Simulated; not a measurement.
# Structural relaxation of K2LiAlF6(110) slab with NH3 (100 atoms), part 3 of 3

Wanted: the relaxed structure of K2LiAlF6(110) slab with NH3 (100 atoms) and its electronic structure.

Kohn-Sham DFT, PBE+D3(BJ), PAW (set soft_2), plane waves.

So far. Step 3 (Relaxation): The relaxation changed the energy by -66.3 meV/atom, and atoms moved by 0.36 Å r.m.s., 1.6 Å at most.

## 5. Single point at the relaxed geometry

The electronic structure is read at the final geometry, in a run of its own.

Contents of input.yaml:

```yaml
crystal:
  lattice:
    - [7.842, 0.0, 0.0]
    - [0.0, 11.09026, 0.0]
    - [0.0, 0.0, 28.281]
  atoms:
    - { symbol: K, position: [0.24752, 0.75126, 0.32921] }
    - { symbol: K, position: [0.24888, 0.24601, 0.32873] }
    - { symbol: K, position: [0.75311, 0.49947, 0.42762] }
    - { symbol: K, position: [0.75336, 0.00071, 0.42772] }
    [... 90 atom lines left out ...]
    - { symbol: H, position: [0.66763, 0.57537, 0.72251] }
    - { symbol: H, position: [0.67157, 0.43022, 0.72312] }
    - { symbol: "N", position: [0.25244, 0.49982, 0.72919] }
    - { symbol: H, position: [0.33217, 0.42725, 0.72522] }
    - { symbol: H, position: [0.33158, 0.57271, 0.72518] }
    - { symbol: H, position: [0.20999, 0.4999, 0.76328] }
kpoints:
  mp_grid: { grid: [2, 1, 1] }
hamiltonian:
  xc: pbe
  dispersion: d3bj
scf:
  occupations: { method: fermi_dirac, width: 0.05 }
output:
  forces: true
  populations: intrinsic
  dos:
    method: { smearing: { sigma: 0.08 } }
    de: 0.1
    projected:
      site_lists:
        Al: [Al]
        F: [F]
        H: [H]
        K: [K]
        Li: [Li]
        slab: [0, 1, 2, 3, 4, 5, 6, 7, 8, 9, 10, 11, 12, 13, 14, 15, 16, 17, 18, 19, 20, 21, 22, 23, 24, 25, 26, 27, 28, 29, 30, 31, 32, 33, 34, 35, 36, 37, 38, 39, 40, 41, 42, 43, 44, 45, 46, 47, 48, 49, 50, 51, 52, 53, 54, 55, 56, 57, 58, 59, 60, 61, 62, 63, 64, 65, 66, 67, 68, 69, 70, 71, 72, 73, 74, 75, 76, 77, 78, 79]
        NH3_adsorbates: [80, 81, 82, 83, 84, 85, 86, 87, 88, 89, 90, 91, 92, 93, 94, 95, 96, 97, 98, 99]
  eigenvalues: true
  write_density: true
  write_potential: true
  volumetric_format: npy
  elf: true
```

The run is started by

```
$ dft run input.yaml --threads 4 --pin off --max-ram 8192MiB --backend cpu --events-out ev --progress --plain --runs-dir out
```

Numbers of over 12 decimals in the logs are rounded to 6 here.

Log:

```text
[...]
Crystal: 100 atoms, lattice volume = 2459.593 Å³
Basis set: ecut = 420 eV, 48101 PW (Γ), exchange–correlation on 108×150×384 points (8 copies of the dense FFT grid, shifted against one another)
Bands: 384, of which v1, the nominal top of the filled ones, is band 284 counted from 1 (283 counted from 0)
Symmetry: 1 space group operations
[...]
k-points: 2
[...]
SCF iter   1: F=—  HF=-71635.817153 eV  |F-HF|=—  |Δ(HF+E_count)|=         —  Δρ=1.59e-3  dr2=1.69e-1  ethr=1.77e-3  ⟨swp⟩=6.0  Hψ=3383  notcnv=0  defer=140
[...]
SCF iter   9: F=-71635.771015 eV  HF=-71635.771015 eV  |F-HF|=6.33e-9  |Δ(HF+E_count)|=   3.62e-8  Δρ=6.38e-7  dr2=4.76e-9  ethr=1.76e-11  ⟨swp⟩=10.0  Hψ=4801  notcnv=0
SCF 1 converged in 9 iterations: F = -71635.771015 eV  dr2 = 4.76e-9
[...]
WARN: The output density's exchange-correlation potential varies sharply where the density is thin. Do not read a vacuum level from v_tot or v_xc, or from such a field of the output density. On a cell that repeats whose density bears no net charge and no dipole along the vacuum's axis use v_es (v_loc + v_h of the components); [...]
SCF converged after 9 iterations
Free energy (F): -71635.771015 eV
[...]
Internal energy: -71635.771015 eV  (E = F + TS)
E sigma→0 (E₀):  -71635.771015 eV
Fermi energy:    0.601556 eV
[...]
--- Forces (eV/Å), atoms counted from 1 ---
  atom   1  K     -0.69050610     0.00376326    -0.61942519
  atom   2  K     -0.80332866     0.10690624    -0.57872878
  atom   3  K     -0.00014306     0.00021015     0.00014933
  atom   4  K     -0.00016667     0.00012563     0.00039022
  atom   5  K      0.80229744    -0.06322607    -0.57996235
  atom   6  K      0.80741344     0.14778362    -0.62318268
  atom   7  K     -0.00092034    -0.00041844     0.00033370
  atom   8  K      0.00087917     0.00082664     0.00013918
  atom   9  Li     0.00060783     0.00114176    -0.00029329
  atom  10  Li     0.00099036    -0.00115088     0.00055604
  atom  11  Li     0.04907535    -0.14433339     0.96574684
  atom  12  Li     0.03999339     0.00697423     0.86627687
  atom  13  Al    -0.27604464     0.61673838    -3.49876025
  atom  14  Al    -0.00162424    -0.00357193     0.00281530
[...]
atom  99  H     -0.00724437    -0.00373113    -0.00038639
  atom 100  H      0.00491571    -0.00221429     0.00425400
  max |Σ_I F_I| component: 4.73e-4 eV/Å
--- Band table (eV) ---
[...]
--- intrinsic populations: 100 sites ---
  site symbol       q [e]
     0      K      8.0867
     1      K      8.0899
     2      K      8.1128
[...]
99      H      0.7073
  spilling = 0.000000 (of n_electrons = 568.000000)
```

Elapsed: 99 s, on 4 threads of Arm Neoverse V2, shared host; peak memory 5 GiB; 6.4 min of CPU time.

The program notes that the exchange-correlation potential is rough where the density is thin.

Read from the output:

```yaml
free_energy: -71635.7710 eV
free_energy_per_atom: -716.3577 eV/atom
scf_cycles: 9
r_m_s_force_component: 0.4352 eV/Å
longest_force: 4.313 eV/Å
fermi_energy: 0.6016 eV
spacing_of_highest_filled_and_lowest_empty_level: 3.5 eV
```

Neighbours are counted within 3.27 Å (F-K), 2.27 Å (F-Al), 2.46 Å (F-Li), 3.33 Å (K-N), 1.27 Å (H-N), 2.52 Å (Li-N), the cutoffs taken from the relaxation.

Length of the force by element and coordination:

```tsv
element	coordination	atoms	mean length of the force (eV/Å)	spread	least	most
Al	all	8	0.989	1.71	0.0031	4.31
F	all	48	0.339	0.548	3.0e-4	1.77
F	3	8	0.563	0.604	0.0049	1.46
F	5	8	0.785	0.793	0.0026	1.77
F	6	32	0.171	0.334	3.0e-4	1.15
H	all	15	0.0041	0.002	0.001	0.0082
K	all	16	0.249	0.426	3.0e-4	1.03
K	9	5	0.791	0.392	0.0096	1.03
K	10	3	0.0074	0.004	0.0032	0.0128
K	12	8	9.0e-4	4.0e-4	3.0e-4	0.0014
Li	all	8	0.233	0.399	0.0011	0.978
Li	4	2	0.922	0.0552	0.867	0.978
Li	5	2	0.0055	0	0.0055	0.0056
Li	6	4	0.0015	4.0e-4	0.0011	0.0021
N	all	5	0.0052	0.0022	0.0025	0.0089
```

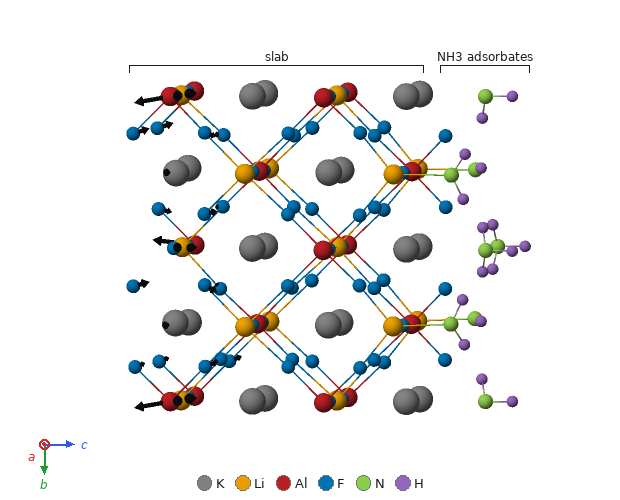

Forces as arrows; the longest in the cell is 4.31 eV/Å. Some periodic images of atoms are drawn too.

Intrinsic-atomic-orbital charges by element and coordination:

```tsv
element	coordination	atoms	mean charge (e)	spread	least	most
Al	all	8	1.36	0.0067	1.35	1.37
F	all	48	-0.661	0.0089	-0.678	-0.643
F	3	8	-0.659	0.0128	-0.678	-0.643
F	5	8	-0.668	0.0041	-0.677	-0.664
F	6	32	-0.660	0.0077	-0.674	-0.652
H	all	15	0.297	0.0031	0.293	0.303
K	all	16	0.895	0.0109	0.885	0.913
K	9	5	0.911	0.0014	0.910	0.913
K	10	3	0.887	0.0014	0.885	0.888
K	12	8	0.888	5.0e-4	0.887	0.889
Li	all	8	0.808	0.0226	0.786	0.848
Li	4	2	0.846	0.0017	0.844	0.848
Li	5	2	0.786	1.0e-4	0.786	0.786
Li	6	4	0.800	3.0e-4	0.799	0.800
N	all	5	-0.874	0.0157	-0.895	-0.855
```

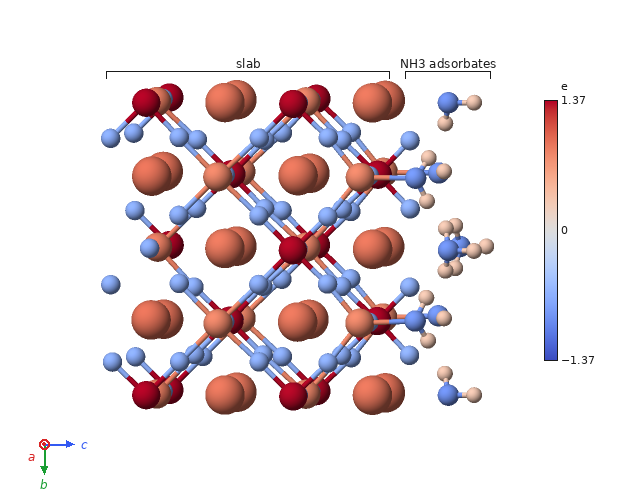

Atoms coloured by intrinsic-atomic-orbital charge. Some periodic images of atoms are drawn too.

By region:

```tsv
region	atoms	mean length of the force (eV/Å)	net charge (e)
slab	80	0.375	-0.09
NH3 adsorbates	20	0.004	0.09
```

Density of states as counts of states in windows of 1 eV (from the Fermi level), total and the larger projections:

```tsv
from (eV)	to (eV)	total	slab	F p	NH3 adsorbates	K p
-14	-13	96.0	95.9	1.3	0.1	93.8
-13	-10	0.0	0.0	0.0	0.0	0.0
-10	-9	0.1	0.1	0.1	0.0	0.0
-9	-8	24.5	10.8	8.9	13.4	0.0
-8	-7	35.4	29.4	26.2	5.7	0.2
-7	-6	58.9	58.0	55.0	0.3	0.5
-6	-5	89.2	88.0	86.2	0.4	0.6
-5	-4	73.6	72.4	71.7	0.8	0.2
-4	-3	18.6	9.8	9.4	8.7	0.0
-3	-2	15.7	15.4	15.1	0.2	0.0
-2	-1	2.0	2.0	2.0	0.0	0.0
-1	1	0.0	0.0	0.0	0.0	0.0
1	2	1.0	0.2	0.0	0.5	0.0
2	3	4.9	2.3	0.1	1.2	0.0
3	4	12.5	5.2	0.2	2.3	0.0
4	5	16.0	5.1	0.3	2.1	0.0
```

The curve was stored every 0.100 eV, coarse against its broadening of 0.08 eV, so these counts are rough.

Between -26 and -14 eV lie 106 more states.

The stored curve holds about 520 of the 568 electrons; the rest, give or take the few that broadening carries across the Fermi level, lie in deeper levels below its range.

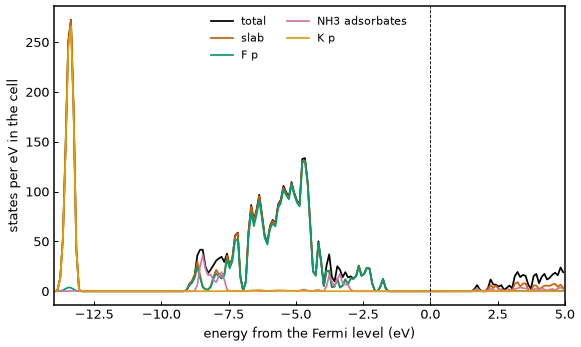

Total and projected density of states, with the broadening of the input.

Not all projections were asked for or kept, so they needn't add up to the total.

The levels nearest the highest filled one (over half full), pooled over k-points and spins:

```tsv
level less the highest filled one (eV)	occupation
-0.54	2
-0.537	2
-0.462	2
-0.461	2
-5.0e-4	2
0	2
3.50	0
4.00	0
4.04	0
4.21	0
4.39	0
4.68	0
```

Planar average of the electrostatic potential energy along the normal, with the Fermi level as zero, after a running mean with a triangular window 4 Å wide at its base:

```tsv
height (Å)	potential energy (eV)
0.0	3.83
1.2	4.03
2.2	4.21
3.4	4.41
4.6	4.61
5.6	4.73
6.8	3.96
7.8	1.03
9.0	-2.96
10.2	-3.48
11.2	-3.50
12.4	-3.91
13.6	-3.42
14.6	-3.81
15.8	-3.45
16.9	-3.45
18.0	-3.32
19.1	-1.30
20.3	0.05
21.4	1.27
22.5	2.58
23.6	3.00
24.7	3.23
25.9	3.43
27.0	3.61
28.1	3.81
```

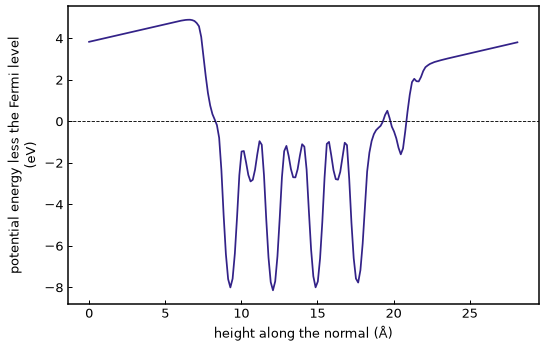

Planar average of the electrostatic potential energy; the dashed line is the Fermi level.

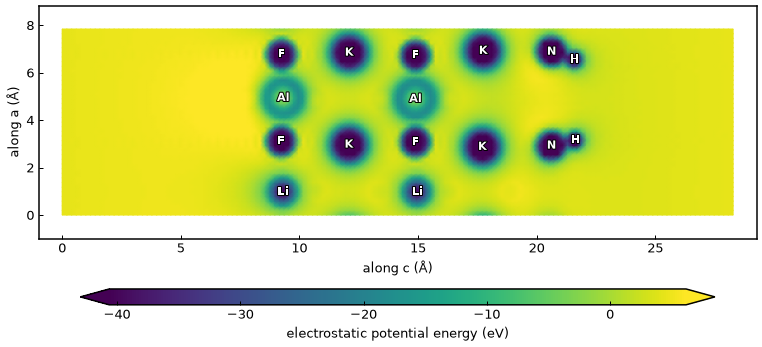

Electrostatic potential energy in the ca plane at fractional y = 0.499, with atoms of K and Li and Al and F and N and H within 0.2 Å of it. With pseudopotentials it is smooth inside the atoms' cores, unlike the true potential. The map starts off the cell's origin, so that atoms lie inside it.

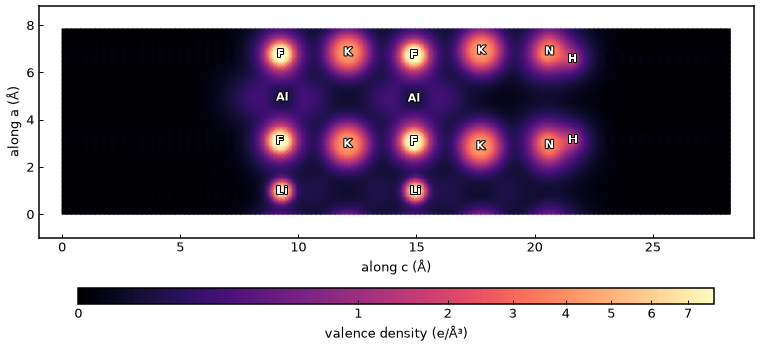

Valence density in the ca plane at fractional y = 0.499, with atoms of K and Li and Al and F and N and H within 0.2 Å of it. It is the smooth field of the valence electrons, not physical close to the nuclei. The map starts off the cell's origin, so that atoms lie inside it. The colour scale is stretched toward low values.

Mean intrinsic-atomic-orbital charges: Al +1.36, F -0.66, H +0.30, K +0.90, Li +0.81, N -0.87 e. The potential slopes across the vacuum by 0.17 eV/Å: the slab bears a dipole, and with periodic images along the normal there is no flat vacuum level to read.

A closer look about K43, which has 10 bonded neighbours where the commonest count for K is 12: 13 atoms, nearest first, numbered in the order of the input, with positions taken from that point.

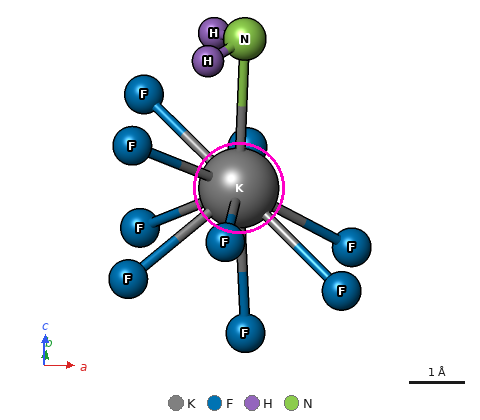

The atoms of the table, within 2.9 Å (arrows a, b, c point along x, y, z); some may hide others; the central atom is ringed.

```tsv
atom	x	y	z	distance (Å)	bonds	intrinsic-atomic-orbital charge (e)	Fx	Fy	Fz (eV/Å)
K43	0.00	0.00	0.00	0.00	10	0.89	-0.01	0.00	0.00
F65	-1.90	-1.47	1.20	2.68	3	-0.65	0.00	-0.01	0.00
F69	-1.90	1.48	1.22	2.70	3	-0.65	0.00	0.01	0.00
F72	-1.89	1.47	-1.37	2.76	6	-0.67	0.00	0.00	0.00
F64	-1.89	-1.47	-1.39	2.77	6	-0.67	0.00	0.00	0.00
F68	-0.04	-2.76	-0.14	2.77	5	-0.66	0.00	0.00	0.00
F74	-0.03	2.77	-0.12	2.77	5	-0.67	0.00	0.00	0.00
F77	2.04	1.27	-1.46	2.81	6	-0.66	0.00	0.00	0.00
F75	2.04	-1.27	-1.46	2.81	6	-0.66	0.00	0.00	0.00
F79	0.22	0.00	-2.80	2.81	6	-0.65	0.00	0.00	0.00
H83	-0.60	-0.81	2.70	2.88	1	0.30	0.00	0.00	0.00
H82	-0.60	0.79	2.71	2.89	1	0.30	0.00	0.00	0.00
N81	0.02	-0.01	2.90	2.90	4	-0.89	0.00	0.00	0.00
```

The column of bonds counts only the pairs F-K within 3.27 Å, F-Al within 2.27 Å, F-Li within 2.46 Å, K-N within 3.33 Å, H-N within 1.27 Å, Li-N within 2.52 Å; other neighbours, such as metal atoms beside each other in a compound, aren't counted, and periodic images can show an atom twice.

## 6. Results

| Item | Value |
| --- | --- |
| energy change in the relaxation | -66.32 meV/atom |
| r.m.s. displacement | 0.356 Å |
| largest displacement | 1.615 Å |
| free energy per atom | -716.3577 eV/atom |
| r.m.s. force component | 0.4352 eV/Å |
| gap (highest filled to lowest empty level) | 3.5 eV |
| wall time of the 3 DFT runs | 11 min |

**Reading.** Relaxation lowers the energy by 66.3 meV/atom and moves atoms by 0.36 Å r.m.s.; the r.m.s. force component goes from 0.99 to 0.44 eV/Å, held atoms included. By the final cutoffs no bond was broken or made. First to last step the energy falls by 6.632 eV; the largest move, 1.62 Å, is that of H84. The F-Li bonds go from 2.115 Å (spread 0.046) to 2.082 Å (spread 0.070). Counting bonds as in the table, all Al atoms have 6, 67 % of F atoms have 6, all H atoms have 1 and 50 % of K atoms have 12 bonded neighbours. The highest filled and lowest empty levels differ by 3.50 eV on the run's k-points; the mesh holds the band edges only if they fold onto it, so the gap at this level can be narrower or closed, and states at the surface or the caps may set it.

Caveats: The slab bears a dipole and has periodic images along its normal, so a spurious field crosses the vacuum. 24 atoms were held in place, and force statistics include the forces on them.

[Logs are printed without paths, hosts, clocks, repeated set-up lines and the standing remarks that a program may print on its own settings, such as how far it seeks lower states.]

[Hosts, paths, dates, database ids (printed as entryN), source tags and the programs' standing remarks are cut or masked in the printed files.]
